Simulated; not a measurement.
# A test for a periodic distortion in a T-TiTe2 monolayer in a cell of 3 units, part 4 of 4

Aim: test whether a periodic distortion survives relaxation in a T-TiTe2 monolayer in a cell of 3 units, and see what it does to the bands. Spin–orbit coupling is left out of the bands unless a step names it.

DFT, PBE, plane-wave PAW, default files, scalar-relativistic (the session's first sound run).

So far, work function, upper face (eV): step 2 (the plain sheet) 4.85; step 3 (relaxation) 4.84; step 4 (unfolding onto the small cell) 4.86.

## Step 5: With r²SCAN

This step: DFT, r2SCAN, plane-wave PAW, default files, scalar-relativistic.

The run is repeated with r²SCAN on the same cell, to see how much the levels hang on the functional.

input.yaml reads:

```yaml
crystal:
  lattice:
    - [5.6655, 3.27097795, 0.0]
    - [-5.6655, 3.27097795, 0.0]
    - [0.0, 0.0, 18.4153488]
  atoms:
    - { symbol: Te, position: [0.0008210558, 0.3352005531, 0.5957122437] }
    - { symbol: Te, position: [0.667501821, 0.6685398184, 0.5957145578] }
    - { symbol: Te, position: [0.334163251, 1.0018849014, 0.5957132524] }
    - { symbol: Ti, position: [0.0008143242, 0.0018583375, 0.5016389408] }
    - { symbol: Ti, position: [0.6674794782, 0.3351966662, 0.501635498] }
    - { symbol: Ti, position: [0.3341394635, 0.6685244311, 0.5016440851] }
    - { symbol: Te, position: [0.667489642, 0.0018639566, 0.40756674] }
    - { symbol: Te, position: [0.0008297869, 0.6685430336, 0.4075625408] }
    - { symbol: Te, position: [0.3341582475, 0.3352109221, 0.4075664814] }
kpoints:
  mp_grid: { grid: [12, 12, 1] }
scf:
  occupations: { method: fermi_dirac, width: 0.02 }
  n_extra_bands: 9
hamiltonian:
  xc: r2scan
  pseudopotentials: { kind: paw }
output:
  forces: true
  write_potential: true
  volumetric_format: []
  eigenstates:
    kpoints:
      - [0.0, 0.0, 0.0]
      - [-0.05, 0.0, 0.0]
      - [-0.1, 0.0, 0.0]
      - [-0.15, 0.0, 0.0]
      - [-0.2, 0.0, 0.0]
      - [-0.25, 0.0, 0.0]
      # [... 39 more points ...]
      - [0.0, -0.1, 0.0]
      - [0.0, -0.05, 0.0]
    e_range: [-4.0, 2.5]
    unfold: { supercell_matrix: [[2, 1, 0], [-1, 1, 0], [0, 0, 1]] }
```

Launch:

```console
dft run input.yaml --threads 8 --pin off --max-ram 14336MiB --backend cpu --events-out ev --progress --plain --runs-dir out
```

Numbers of over 12 decimals in the logs are rounded to 6 here.

Log:

```text
[...]
Crystal: 9 atoms, lattice volume = 682.536 Å³
Basis set: ecut = 500 eV, 17305 PW (Γ), exchange–correlation on 192×192×540 points (64 copies of the dense FFT grid, shifted against one another)
Bands: 75, of which v1, the nominal top of the filled ones, is band 66 counted from 1 (65 counted from 0)
Symmetry: 2 space group operations
[...]
k-points: 43 of 144 (time reversal used)
[...]
SCF iter   1: F=—  HF=-49489.408954 eV  |F-HF|=—  |Δ(HF+E_count)|=         —  Δρ=1.31e-2  dr2=2.62e0  dr2_τ=7.68e-2  ethr=1.77e-3  ⟨swp⟩=7.8  Hψ=13471  notcnv=0
[...]
SCF iter   9: F=-49489.280489 eV  HF=-49489.280489 eV  |F-HF|=4.14e-8  |Δ(HF+E_count)|=   9.10e-9  Δρ=1.91e-6  dr2=5.06e-8  dr2_τ=8.67e-10  ethr=7.58e-11  ⟨swp⟩=16.0  Hψ=22711  notcnv=0
SCF 1 converged in 9 iterations: F = -49489.280489 eV  dr2 = 5.06e-8
[...]
SCF converged after 9 iterations
Free energy (F): -49489.280489 eV
[...]
Internal energy: -49489.275705 eV  (E = F + TS)
E sigma→0 (E₀):  -49489.278097 eV
Entropy (-TS):   -0.004784 eV (-0.532 meV/atom)
Fermi energy:    0.414052 eV
[...]
--- Forces (eV/Å), atoms counted from 1 ---
  atom   1  Te     0.00000000    -0.00007630    -0.19355692
  atom   2  Te    -0.00022329    -0.00027386    -0.19376341
  atom   3  Te     0.00022329    -0.00027386    -0.19376341
  atom   4  Ti    -0.00008778     0.00026090     0.00002940
  atom   5  Ti     0.00008778     0.00026090     0.00002940
  atom   6  Ti     0.00000000     0.00050373    -0.00023167
  atom   7  Te     0.00000000    -0.00008508     0.19364542
  atom   8  Te     0.00004522    -0.00015751     0.19377355
  atom   9  Te    -0.00004522    -0.00015751     0.19377355
  max |Σ_I F_I| component: 6.41e-5 eV/Å
--- Band table (eV; the first three rows and the last of 43) ---
  k-point 0: bands = [... 62 lower, -1.3703, -1.1743, 0.7936, 0.7936, 1.0169, 1.3576, 1.3576, 1.5362, ... 5 higher]
  k-point 1: bands = [... 62 lower, -1.3680, -1.0050, 0.6234, 0.6573, 0.9487, 1.4334, 1.4461, 1.4503, ... 5 higher]
  k-point 2: bands = [... 62 lower, -1.3659, -0.8143, 0.1417, 0.3706, 0.9233, 1.2517, 1.4093, 1.5631, ... 5 higher]
  k-point 42: bands = [... 62 lower, -1.2655, -0.7029, -0.7028, -0.5044, 0.3202, 0.9977, 0.9978, 1.5331, ... 5 higher]
```

Run time: 1.8 min. Hardware: 8 threads of Arm Neoverse V2, shared host; peak memory 4.9 GiB; 15 min of CPU time.

This step gave:

```yaml
free_energy: -49489.2805 eV
energy_at_zero_smearing: -49489.2781 eV
smearing_term_ts: 0.004784 eV
fermi_energy: 0.4141 eV
work_function_upper_face: 4.933 eV
work_function_lower_face: 4.933 eV
```

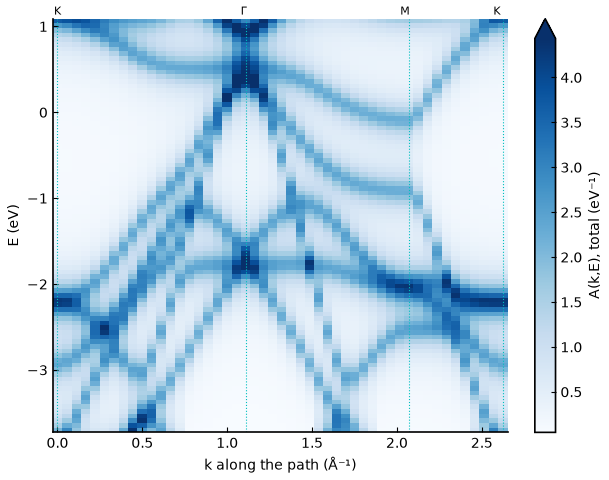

A(k,E), total over k along the path and E. Zero: Fermi level.

Peaks of A(k,E) at the labelled points: for each region the eleven nearest the zero at most, each over 6 % of that point's highest, and the highest may be left out; weight and spread sum the levels within three half widths or 0.3 eV, so near peaks share levels. Peaks of the spectral function:

| point | weight on | E (eV) | A (1/eV) | weight near the peak | rms spread of levels (eV) |
| --- | --- | --- | --- | --- | --- |
| K | total | -2.92 | 2.404 | 1 | 0 |
| K | total | -2.2 | 4.37 | 2 | 0 |
| Γ | total | -1.76 | 5.096 | 3 | 0.092 |
| Γ | total | 0.4 | 5.249 | 3 | 0.105 |
| Γ | total | 0.94 | 4.896 | 3 | 0.161 |
| M | total | -2.54 | 2.499 | 1 | 0 |
| M | total | -2.04 | 4.368 | 2 | 0.024 |
| M | total | -0.92 | 2.302 | 1 | 0 |
| M | total | -0.1 | 2.267 | 1 | 0 |

From the Fermi level. Table of planar mean, electrostatic potential by z:

| z (Å) | planar mean, electrostatic potential (eV) |
| --- | --- |
| 0 | 4.93 |
| 2 | 4.93 |
| 4 | 4.93 |
| 6 | 4.12 |
| 8 | -3.11 |
| 10 | -4.15 |
| 12 | 1.66 |
| 14 | 4.92 |
| 16 | 4.93 |
| 18 | 4.93 |

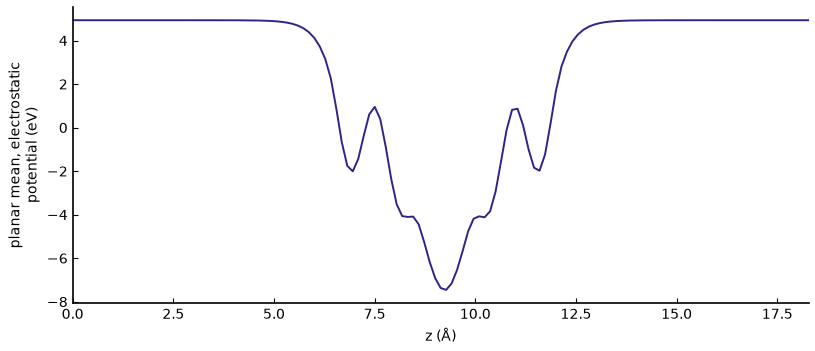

Planar mean, electrostatic potential, plotted against z.

The two runs compared:

| quantity | this run | base run | difference |
| --- | --- | --- | --- |
| work function, upper face (eV) | 4.9333 | 4.8586 | 0.0747 |
| work function, lower face (eV) | 4.9333 | 4.8586 | 0.0747 |

One result that differs is the work function, upper face, 4.93 eV against 4.86 eV.

## Step 6: Other settings

This step: DFT, PBE, plane-wave PAW, default files, scalar-relativistic; changed: scf.occupations.method = "tetrahedron".

Some settings are changed to see whether the read-outs move.

input.yaml, the sections that differ from step 5:

```yaml
scf:
  occupations: { method: tetrahedron }
  n_extra_bands: 9
hamiltonian:
  xc: pbe
  pseudopotentials: { kind: paw }
output:
  forces: true
  write_potential: true
  volumetric_format: []
  dos:
    projected: true
    de: 0.05
    e_range: [-30, 12]
    method: { smearing: { sigma: 0.15, scheme: gaussian } }
# crystal, kpoints: as in step 5
```

Log:

```text
Warning: output.forces, output.stress, relax.cell or npt_langevin: where a Kohn–Sham band that disperses or a degenerate level is filled in part under the method tetrahedron, the forces or the stress that this run publishes need not agree with its energy (scf.occupations.method in the input reference, under Limitations); prefer a smearing scheme for the forces or the stress
[...]
Crystal: 9 atoms, lattice volume = 682.536 Å³
Basis set: ecut = 420 eV, 13225 PW (Γ), exchange–correlation on 90×90×250 points (8 copies of the dense FFT grid, shifted against one another)
Bands: 75, of which v1, the nominal top of the filled ones, is band 66 counted from 1 (65 counted from 0)
Symmetry: 2 space group operations
[...]
k-points: 43 of 144 (time reversal used)
[...]
SCF iter   1: F=—  HF=-49384.968578 eV  |F-HF|=—  |Δ(HF+E_count)|=         —  Δρ=2.76e-3  dr2=1.20e-1  ethr=1.77e-3  ⟨swp⟩=8.0  Hψ=12764  notcnv=0
[...]
SCF iter  10: F=-49384.960808 eV  HF=-49384.960808 eV  |F-HF|=3.58e-8  |Δ(HF+E_count)|=   6.39e-7  Δρ=1.80e-6  dr2=1.44e-8  ethr=7.58e-11  ⟨swp⟩=13.4  Hψ=22668  notcnv=0
SCF 1 converged in 10 iterations: F = -49384.960808 eV  dr2 = 1.44e-8
[...]
SCF converged after 10 iterations
Stability not checked: this state was not tested for a lower state beside it, because cold or Methfessel-Paxton smearing, or corrected tetrahedra, fill the levels in a way that the test cannot read (fill_not_monotonic; see scf.lower_state_search)
Free energy (F): -49384.960808 eV
[...]
Internal energy: -49384.960706 eV  (E = F + TS)
E sigma→0 (E₀):  -49384.960808 eV
Entropy (-TS):   -0.000102 eV (-0.011 meV/atom)
Fermi energy:    0.476140 eV
[...]
--- Forces (eV/Å), atoms counted from 1 ---
  atom   1  Te     0.00000000    -0.00009756    -0.00710108
  atom   2  Te    -0.00020415    -0.00025814    -0.00730041
  atom   3  Te     0.00020415    -0.00025814    -0.00730041
  atom   4  Ti    -0.00007856     0.00026824     0.00003604
  atom   5  Ti     0.00007856     0.00026824     0.00003604
  atom   6  Ti     0.00000000     0.00049289    -0.00019112
  atom   7  Te     0.00000000    -0.00011224     0.00719758
  atom   8  Te     0.00005739    -0.00015181     0.00731435
  atom   9  Te    -0.00005739    -0.00015181     0.00731435
  max |Σ_I F_I| component: 5.34e-6 eV/Å
--- Band table (eV; the first three rows and the last of 43) ---
  k-point 0: bands = [... 62 lower, -1.0534, -0.9085, 0.8579, 0.8579, 0.9768, 1.4676, 1.4677, 1.5318, ... 5 higher]
  k-point 1: bands = [... 62 lower, -1.0498, -0.7373, 0.7178, 0.7495, 0.9396, 1.3988, 1.4347, 1.5517, ... 5 higher]
  k-point 2: bands = [... 62 lower, -1.0439, -0.5596, 0.2816, 0.5031, 0.9249, 1.2438, 1.3834, 1.5713, ... 5 higher]
  k-point 42: bands = [... 62 lower, -1.0027, -0.4508, -0.4508, -0.2349, 0.3485, 0.9953, 0.9953, 1.5544, ... 5 higher]
```

The job ended after 27 s (8 threads; peak memory 3.1 GiB; 3.5 min of CPU time).

This step gave:

| Item | Value |
| --- | --- |
| free energy | -49384.9608 eV |
| Fermi energy | 0.4761 eV |
| DOS at the Fermi level | 4.479 states/eV/cell |
| work function, upper face | 4.844 eV |
| work function, lower face | 4.844 eV |

This run's widths, added to any smearing of the DOS itself: Gaussian 0.1 eV, Lorentzian 0.1 eV. Table of intensity by binding energy, zero at the Fermi level; values in % of the maximum within 13 eV:

| binding energy (eV) | 21.2 eV | 150 eV | 1486.7 eV | 5414.7 eV | 8047.8 eV |
| --- | --- | --- | --- | --- | --- |
| -1 | 0.525 | 0.540 | 0.329 | 0.219 | 0.177 |
| 0 | 12.3 | 24.9 | 4.27 | 2.45 | 1.96 |
| 1 | 52.2 | 31.3 | 36.9 | 24.5 | 19.5 |
| 2 | 77.5 | 75.7 | 48.2 | 31.7 | 25.4 |
| 3 | 29.2 | 22.5 | 19.6 | 13.0 | 10.3 |
| 4 | 43.0 | 22.5 | 34.4 | 23.6 | 19.2 |
| 5 | 2.27 | 1.45 | 1.77 | 1.20 | 0.974 |
| 6 | 0.405 | 0.317 | 0.357 | 0.261 | 0.223 |
| 7 | 0.215 | 0.216 | 0.256 | 0.206 | 0.187 |
| 8 | 0.145 | 0.226 | 0.301 | 0.270 | 0.257 |
| 9 | 0.132 | 0.433 | 0.648 | 0.625 | 0.617 |
| 10 | 1.13 | 9.42 | 14.5 | 14.5 | 14.5 |
| 11 | 2.71 | 23.9 | 42.8 | 42.4 | 42.2 |
| 12 | - | 3.36 | 6.05 | 5.82 | 5.75 |
| 13 | - | 0.210 | 0.337 | 0.325 | 0.320 |

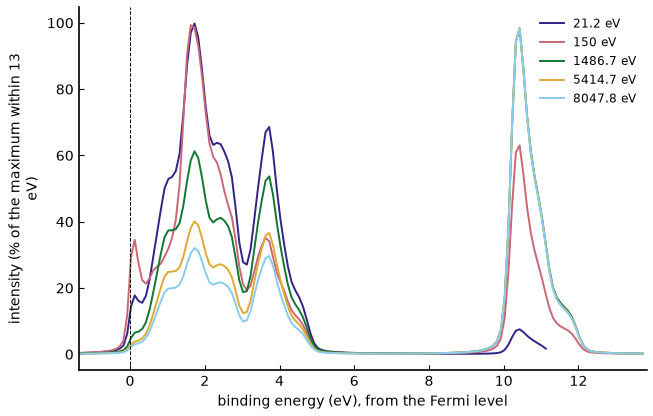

Intensity, plotted against binding energy.

Spectra as before, but with a recipe of its own (widths, and in some runs the light), which changes peak heights and what is resolved: Gaussian 0.1 eV, Lorentzian 0.1 eV plus 0 times the binding energy, linear light, analyser at 30°, emission 45° from the normal, Fermi edge at 20 K; some photon energies differ too.

The two runs compared:

| quantity | this run | base run | difference |
| --- | --- | --- | --- |
| work function, upper face (eV) | 4.8444 | 4.8586 | -0.0142 |
| work function, lower face (eV) | 4.8444 | 4.8586 | -0.0142 |
| DOS at the Fermi level (states/eV/cell) | 4.4791 | 4.3698 | 0.109 |

The work function move by 0.01 eV at most against the base run, so this change doesn't matter for them.

## Step 7: Results

```yaml
least_gap_of_the_main_run_on_its_meshes_and_path: under 0.05 eV or none
weight_of_the_stored_levels_near_the_edges_6_ev_each_way_at_most_held_by_levels_of_under_half_a_state: 1 %, in 0.3 levels a point
work_function_upper_face: 4.86 eV
strongest_listed_peak_within_13_ev_of_the_zero_at_1486p7_ev: 10.4 eV binding, mostly Te 5s
strongest_listed_peak_within_13_ev_of_the_zero_at_21p2_ev: 1.7 eV binding, mostly Te 5p
ti_3d_centre_of_the_filled_part: -2.41 eV (2.9 states an atom)
dos_at_the_fermi_level_a_formula_unit_s_cell: 1.46 against 1.44 states/eV in the plain cell (other meshes)
```

**Reading.** In a T-TiTe2 monolayer in a cell of 3 units, 91 % of the unfolded weight of the stored levels near the edges (6 eV each way at most) lies in levels of weight 0.8 or more, which follow one band of the small cell, and 1 % in levels under 0.5; close or degenerate levels can share a band's weight without a visible splitting, and the cell has no clear gap on its mesh. The gain in energy isn't known, since no plain cell was relaxed on a matching mesh. After relaxation the atoms stand up to 0.00 Å off the plain lattice's sites, so the start's displacements died away: from this one start no distortion of this period was found. At 21.2 eV the valence spectrum has its highest listed peaks within 10.8 eV at 1.7 eV (Te 5p) and 3.6 eV (Te 5p). At 1486.7 eV the valence spectrum has its highest listed peaks within 13 eV at 1.7 eV (Te 5p), 3.7 eV (Te 5p) and 10.4 eV (Te 5s). The shell named is the one with most of the intensity, cross sections included, not always the one with most states there. In the main run, from 1486.7 eV towards hard X-rays the Te 5s share grows by 19 points, as its cross section falls more slowly with photon energy than those of the shells it gains on. With r²SCAN, the work function moves from 4.86 to 4.93 eV. Small or evenly spaced maxima in the DOS and spectra can be ripples of the k-mesh. Spin–orbit coupling is left out, which matters for the heavy atoms here. Point labels of the unfolded spectra are those of the small cell's ideal zone; band tables of other cells use their own zones, and a strained cell shifts the points a little. In an ordered cell, fractional weights come from the new period, which folds the small cell's bands onto each other and mixes them.

[Logs are printed without paths, hosts, clocks, repeated set-up lines and the standing remarks that a program may print on its own settings, such as how far it seeks lower states.]

[Hosts, paths, dates, database ids (printed as entryN), source tags and the programs' standing remarks are cut or masked in the printed files.]

[Maps of the electrostatic potential energy from the program leave out the sawtooth potential of an applied field or a dipole correction, so their vacuum need not be flat; work functions include it.]
